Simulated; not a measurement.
# Molecular dynamics of CH₃IO₂ (part 1 of 2)

System: CH₃IO₂, SMILES OC(O)I.
Method: RKS BLYP-d4/def2-SVP.

The geometry comes from this level: PBE0-D4/def2-TZVP. Figures and captions count atoms from 1; the log counts them from 0 in places.

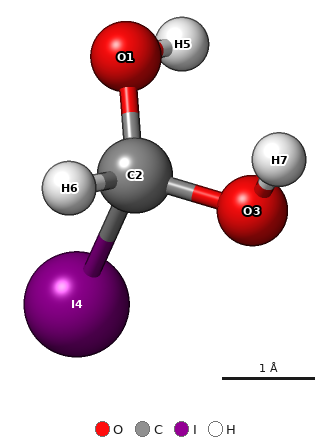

Figure 1. The starting structure (ball-and-stick view, seen at a tilt; atoms are numbered from 1 in the order of the input).

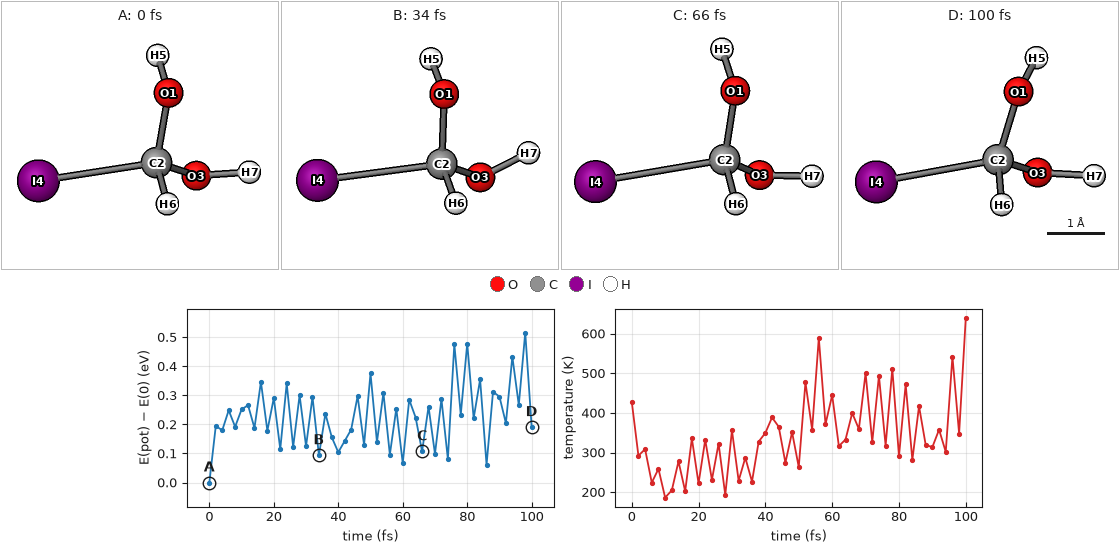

Figure 2. Frames of the molecular dynamics (ball-and-stick, seen at a tilt) above the curves, on which the letters mark them. The trajectory kept here has 51 frames over 100 fs. The temperature starts at 429 K, ranges from 186 to 641 K and averages 398 K over the second half. The potential energy ends 0.190 eV above its first value. After an unweighted best fit of the last frame on the first, the root-mean-square displacement is 0.20 Å, and H5 has moved furthest (0.39 Å).

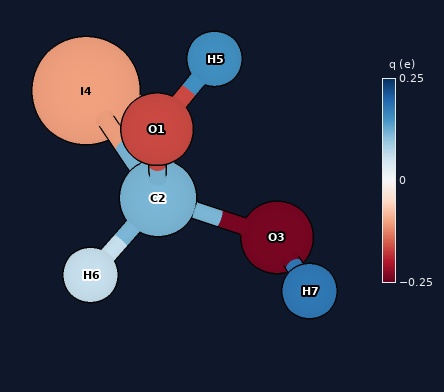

Figure 3. Mulliken charges, as the colour of each atom (ball-and-stick view, seen at a tilt; atoms are numbered from 1 in the order of the input). By element: O −0.24 to −0.16, C +0.11, I −0.10 and H +0.06 to +0.18 e.

The input and output of the run follow.

### Input file
```yaml
crystal:
  periodic: [false, false, false]
  atoms:
    - {symbol: O, position_ang: [-0.705632, 0.916673, 0.432261]}
    - {symbol: C, position_ang: [-0.157385, -0.284030, 0.085056]}
    - {symbol: O, position_ang: [1.209375, -0.237688, -0.100512]}
    - {symbol: I, position_ang: [-0.957455, -1.050892, -1.799449]}
    - {symbol: H, position_ang: [-0.457485, 1.571156, -0.232403]}
    - {symbol: H, position_ang: [-0.476176, -1.012781, 0.830603]}
    - {symbol: H, position_ang: [1.606057, 0.029562, 0.738742]}
basis:
  gaussian: {orbitals: def2-SVP}
hamiltonian: {xc: {name: BLYP}, dispersion: d4}
md: {timestep: 2 fs, n_steps: 50, ensemble: nvt_langevin, temperature: 500, initial_velocities: maxwell_boltzmann, friction: 0.01, seed: 904}
```

Command:
```bash
dft run in.yaml --threads 2 --pin off --events-out ev --progress --plain --max-ram 4352MiB
```

### The program's output
```
Functional definition: BLYP
  name "BLYP"
  cite "Becke, Phys. Rev. A 38, 3098 (1988) doi:10.1103/PhysRevA.38.3098"
  cite "Lee, Yang & Parr, Phys. Rev. B 37, 785 (1988) doi:10.1103/PhysRevB.37.785"
  parameter beta = 0.0042
  parameter a = 0.04918
  parameter b = 0.132
  parameter c = 0.2533
  parameter d = 0.349
  exchange = b88_x(beta = beta)
  correlation = lyp_c(a = a, b = b, c = c, d = d)
934 factors; their error is unknown
mean field evaluation 1: about -13266.3886 eV, gradient 6.3e1 eV
mean field evaluation 2: about -13242.6988 eV, gradient 1.2e2 eV
mean field evaluation 4: about -13273.5113 eV, gradient 1.0e1 eV
mean field evaluation 8: about -13273.6790 eV, gradient 1.7e-1 eV
mean field evaluation 16: about -13273.6525 eV, gradient 1.6e-4 eV
mean field -13273.65248632 eV, -487.7977316674 hartree, gradient 1.3e-5 eV, S^2 0.000000; 0 other end points of the search recorded, 0 dependent functions left out
the calculation of the forces begins
reference -13273.65276755 eV, -487.7977420025 hartree; 25, 25 occupied and 58, 58 virtual orbitals, 934 factors
md step     0: t =     0.00 fs  T =   428.6 K  F+E_penalty+E_count = -13273.96257760 eV  E_kin = 0.387780 eV  (27 SCF iters)
these checks for a lower state are left out or cut short: starts, cluster_reference, orbital_swaps, neighbouring_geometries, increment
934 factors; their error is unknown
mean field -13273.45804977 eV, -487.7905862560 hartree, gradient 6.2e-6 eV, S^2 0.000000; 0 other end points of the search recorded, 0 dependent functions left out
the calculation of the forces begins
reference -13273.45833464 eV, -487.7905967247 hartree; 25, 25 occupied and 58, 58 virtual orbitals, 934 factors
md step     1: t =     2.00 fs  T =   292.0 K  F+E_penalty+E_count = -13273.76763404 eV  E_kin = 0.264210 eV  (29 SCF iters, 7 dispersion substeps)
[... from here on the SCF iterations and repeated set-up lines of each step are left out, up to the last step ...]
md step     2: t =     4.00 fs  T =   308.5 K  F+E_penalty+E_count = -13273.78308746 eV  E_kin = 0.279143 eV  (30 SCF iters, 7 dispersion substeps)
md step     3: t =     6.00 fs  T =   224.0 K  F+E_penalty+E_count = -13273.71412036 eV  E_kin = 0.202654 eV  (28 SCF iters, 7 dispersion substeps)
md step     4: t =     8.00 fs  T =   258.8 K  F+E_penalty+E_count = -13273.77070830 eV  E_kin = 0.234212 eV  (29 SCF iters, 7 dispersion substeps)
md step     5: t =    10.00 fs  T =   186.3 K  F+E_penalty+E_count = -13273.71113064 eV  E_kin = 0.168572 eV  (28 SCF iters, 7 dispersion substeps)
md step     6: t =    12.00 fs  T =   204.7 K  F+E_penalty+E_count = -13273.69638485 eV  E_kin = 0.185185 eV  (29 SCF iters, 7 dispersion substeps)
md step     7: t =    14.00 fs  T =   277.6 K  F+E_penalty+E_count = -13273.77504095 eV  E_kin = 0.251197 eV  (29 SCF iters, 7 dispersion substeps)
md step     8: t =    16.00 fs  T =   202.2 K  F+E_penalty+E_count = -13273.61631708 eV  E_kin = 0.182941 eV  (30 SCF iters, 7 dispersion substeps)
md step     9: t =    18.00 fs  T =   335.5 K  F+E_penalty+E_count = -13273.78426230 eV  E_kin = 0.303612 eV  (28 SCF iters, 7 dispersion substeps)
md step    10: t =    20.00 fs  T =   222.1 K  F+E_penalty+E_count = -13273.67151574 eV  E_kin = 0.200923 eV  (30 SCF iters, 7 dispersion substeps)
md step    11: t =    22.00 fs  T =   332.1 K  F+E_penalty+E_count = -13273.84768420 eV  E_kin = 0.300528 eV  (30 SCF iters, 7 dispersion substeps)
md step    12: t =    24.00 fs  T =   231.2 K  F+E_penalty+E_count = -13273.62171188 eV  E_kin = 0.209149 eV  (30 SCF iters, 7 dispersion substeps)
md step    13: t =    26.00 fs  T =   322.5 K  F+E_penalty+E_count = -13273.84038916 eV  E_kin = 0.291773 eV  (30 SCF iters, 7 dispersion substeps)
md step    14: t =    28.00 fs  T =   192.8 K  F+E_penalty+E_count = -13273.66244011 eV  E_kin = 0.174464 eV  (30 SCF iters, 7 dispersion substeps)
md step    15: t =    30.00 fs  T =   355.9 K  F+E_penalty+E_count = -13273.83756345 eV  E_kin = 0.322070 eV  (29 SCF iters, 7 dispersion substeps)
md step    16: t =    32.00 fs  T =   228.7 K  F+E_penalty+E_count = -13273.66822046 eV  E_kin = 0.206977 eV  (29 SCF iters, 7 dispersion substeps)
md step    17: t =    34.00 fs  T =   286.9 K  F+E_penalty+E_count = -13273.86890144 eV  E_kin = 0.259560 eV  (30 SCF iters, 7 dispersion substeps)
md step    18: t =    36.00 fs  T =   226.7 K  F+E_penalty+E_count = -13273.72579999 eV  E_kin = 0.205147 eV  (29 SCF iters, 7 dispersion substeps)
md step    19: t =    38.00 fs  T =   327.5 K  F+E_penalty+E_count = -13273.80719530 eV  E_kin = 0.296364 eV  (30 SCF iters, 7 dispersion substeps)
md step    20: t =    40.00 fs  T =   349.4 K  F+E_penalty+E_count = -13273.85833608 eV  E_kin = 0.316120 eV  (30 SCF iters, 7 dispersion substeps)
md step    21: t =    42.00 fs  T =   388.4 K  F+E_penalty+E_count = -13273.81939498 eV  E_kin = 0.351451 eV  (30 SCF iters, 7 dispersion substeps)
md step    22: t =    44.00 fs  T =   365.1 K  F+E_penalty+E_count = -13273.78021943 eV  E_kin = 0.330326 eV  (29 SCF iters, 7 dispersion substeps)
md step    23: t =    46.00 fs  T =   274.2 K  F+E_penalty+E_count = -13273.66520812 eV  E_kin = 0.248108 eV  (30 SCF iters, 7 dispersion substeps)
md step    24: t =    48.00 fs  T =   351.3 K  F+E_penalty+E_count = -13273.83307841 eV  E_kin = 0.317819 eV  (30 SCF iters, 7 dispersion substeps)
md step    25: t =    50.00 fs  T =   263.2 K  F+E_penalty+E_count = -13273.58717984 eV  E_kin = 0.238127 eV  (30 SCF iters, 7 dispersion substeps)
md step    26: t =    52.00 fs  T =   476.8 K  F+E_penalty+E_count = -13273.82353347 eV  E_kin = 0.431425 eV  (29 SCF iters, 7 dispersion substeps)
md step    27: t =    54.00 fs  T =   357.8 K  F+E_penalty+E_count = -13273.65403913 eV  E_kin = 0.323704 eV  (30 SCF iters, 7 dispersion substeps)
md step    28: t =    56.00 fs  T =   589.4 K  F+E_penalty+E_count = -13273.86636609 eV  E_kin = 0.533312 eV  (29 SCF iters, 7 dispersion substeps)
md step    29: t =    58.00 fs  T =   371.3 K  F+E_penalty+E_count = -13273.70811085 eV  E_kin = 0.335984 eV  (31 SCF iters, 7 dispersion substeps)
md step    30: t =    60.00 fs  T =   444.7 K  F+E_penalty+E_count = -13273.89589202 eV  E_kin = 0.402403 eV  (29 SCF iters, 7 dispersion substeps)
md step    31: t =    62.00 fs  T =   316.2 K  F+E_penalty+E_count = -13273.67757651 eV  E_kin = 0.286068 eV  (31 SCF iters, 7 dispersion substeps)
md step    32: t =    64.00 fs  T =   332.8 K  F+E_penalty+E_count = -13273.73888323 eV  E_kin = 0.301148 eV  (28 SCF iters, 7 dispersion substeps)
md step    33: t =    66.00 fs  T =   399.5 K  F+E_penalty+E_count = -13273.85549189 eV  E_kin = 0.361485 eV  (31 SCF iters, 5 dispersion substeps)
md step    34: t =    68.00 fs  T =   359.2 K  F+E_penalty+E_count = -13273.70146994 eV  E_kin = 0.325029 eV  (29 SCF iters, 5 dispersion substeps)
md step    35: t =    70.00 fs  T =   500.2 K  F+E_penalty+E_count = -13273.86426670 eV  E_kin = 0.452624 eV  (30 SCF iters, 5 dispersion substeps)
md step    36: t =    72.00 fs  T =   326.8 K  F+E_penalty+E_count = -13273.67550277 eV  E_kin = 0.295667 eV  (29 SCF iters, 5 dispersion substeps)
md step    37: t =    74.00 fs  T =   493.6 K  F+E_penalty+E_count = -13273.88164584 eV  E_kin = 0.446633 eV  (31 SCF iters, 5 dispersion substeps)
md step    38: t =    76.00 fs  T =   317.5 K  F+E_penalty+E_count = -13273.48657519 eV  E_kin = 0.287294 eV  (27 SCF iters, 5 dispersion substeps)
md step    39: t =    78.00 fs  T =   511.1 K  F+E_penalty+E_count = -13273.72920169 eV  E_kin = 0.462487 eV  (36 SCF iters, 5 dispersion substeps)
md step    40: t =    80.00 fs  T =   290.9 K  F+E_penalty+E_count = -13273.48462050 eV  E_kin = 0.263171 eV  (29 SCF iters, 5 dispersion substeps)
md step    41: t =    82.00 fs  T =   471.9 K  F+E_penalty+E_count = -13273.74169419 eV  E_kin = 0.426949 eV  (30 SCF iters, 5 dispersion substeps)
md step    42: t =    84.00 fs  T =   281.4 K  F+E_penalty+E_count = -13273.60771552 eV  E_kin = 0.254583 eV  (36 SCF iters, 5 dispersion substeps)
md step    43: t =    86.00 fs  T =   416.8 K  F+E_penalty+E_count = -13273.90139106 eV  E_kin = 0.377125 eV  (30 SCF iters, 5 dispersion substeps)
md step    44: t =    88.00 fs  T =   318.9 K  F+E_penalty+E_count = -13273.65047176 eV  E_kin = 0.288523 eV  (29 SCF iters, 5 dispersion substeps)
md step    45: t =    90.00 fs  T =   313.8 K  F+E_penalty+E_count = -13273.66705596 eV  E_kin = 0.283899 eV  (29 SCF iters, 5 dispersion substeps)
md step    46: t =    92.00 fs  T =   357.7 K  F+E_penalty+E_count = -13273.75822477 eV  E_kin = 0.323656 eV  (30 SCF iters, 5 dispersion substeps)
md step    47: t =    94.00 fs  T =   301.6 K  F+E_penalty+E_count = -13273.52976005 eV  E_kin = 0.272917 eV  (30 SCF iters, 5 dispersion substeps)
md step    48: t =    96.00 fs  T =   542.2 K  F+E_penalty+E_count = -13273.69597192 eV  E_kin = 0.490620 eV  (35 SCF iters, 5 dispersion substeps)
md step    49: t =    98.00 fs  T =   347.8 K  F+E_penalty+E_count = -13273.44660695 eV  E_kin = 0.314726 eV  (30 SCF iters, 5 dispersion substeps)
these checks for a lower state are left out or cut short: starts, cluster_reference, orbital_swaps, neighbouring_geometries, increment
934 factors; their error is unknown
mean field -13273.47139687 eV, -487.7910767529 hartree, gradient 9.3e-6 eV, S^2 0.000000; 0 other end points of the search recorded, 0 dependent functions left out
the calculation of the forces begins
reference -13273.47168721 eV, -487.7910874227 hartree; 25, 25 occupied and 58, 58 virtual orbitals, 934 factors
934 factors; their error is unknown
mean field evaluation 416: about -13273.4965 eV, gradient 6.4e-1 eV
mean field -13273.47139687 eV, -487.7910767529 hartree, gradient 9.1e-6 eV, S^2 0.000000; 1 other end points of the search recorded, 0 dependent functions left out
the calculation of the forces begins
reference -13273.47168721 eV, -487.7910874227 hartree; 25, 25 occupied and 58, 58 virtual orbitals, 934 factors
```

Timing: the run behind this (7 atoms in its input) took 35 s of wall time on 2 threads of Intel Xeon Platinum 8581C. The host was shared, and the program was a development build.
